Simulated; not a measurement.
# YAl₃: valence photoemission at five photon energies

YAl₃, trigonal, space group R3̄m (No. 166), a = 6.202 Å and c = 20.963 Å. Calculated with the LDA functional (a plane-wave cutoff of 420 eV and 8 × 8 × 8 k-points); the density of states was taken on 10 × 10 × 10 k-points. Each shell's density of states is weighted with its atomic cross section and its angular factor (unpolarised light, analyser at 60°) and broadened (Gaussian of 0.35 eV, Lorentzian of 0.05 eV growing by 0.05 eV per eV of depth).

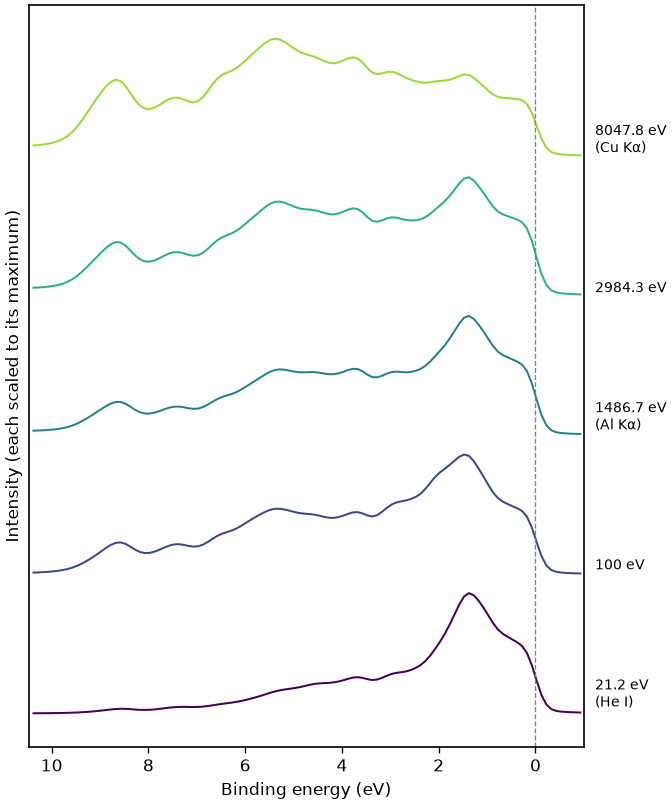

Shares of the plotted intensity:

```
    photon energy  Y 4d (%)  Al 3s (%)  Al 3p (%)  Y 5s (%)
   21.2 eV (He I)        93          4          3         0
           100 eV        15         31         53         1
1486.7 eV (Al Kα)        43         39         10         3
        2984.3 eV        31         50          6         6
8047.8 eV (Cu Kα)        14         61          3        14
```

The strongest peak in the plot lies at 1.4 eV for 21.2 eV photons and at 5.4 eV for 8047.8 eV photons. Al 3s gives 4 % of the plotted intensity at 21.2 eV and 61 % at 8047.8 eV. The share of Y 4d dips to 15 % at 100 eV, near the Cooper minimum of this shell. Another strong line lies outside the plot: Y 4p at 22.1 eV (with 100, 1486.7, 2984.3 and 8047.8 eV photons). With the lifetime broadening chosen here, its tail reaches into the plot and counts in the shares.

Kohn–Sham levels stand in for ionisation energies here, which is an approximation. The structure is taken as given: this run doesn't tell whether it is the form that the compound takes at room conditions.

Run time: 24 s on 4 threads of Intel Xeon Platinum 8488C (Sapphire Rapids), shared host (SCF, states at listed k-points, bands and DOS, LDA, YAl3, 12 atoms, k-mesh 8×8×8, cutoff 420 eV, dense mesh 10×10×10).
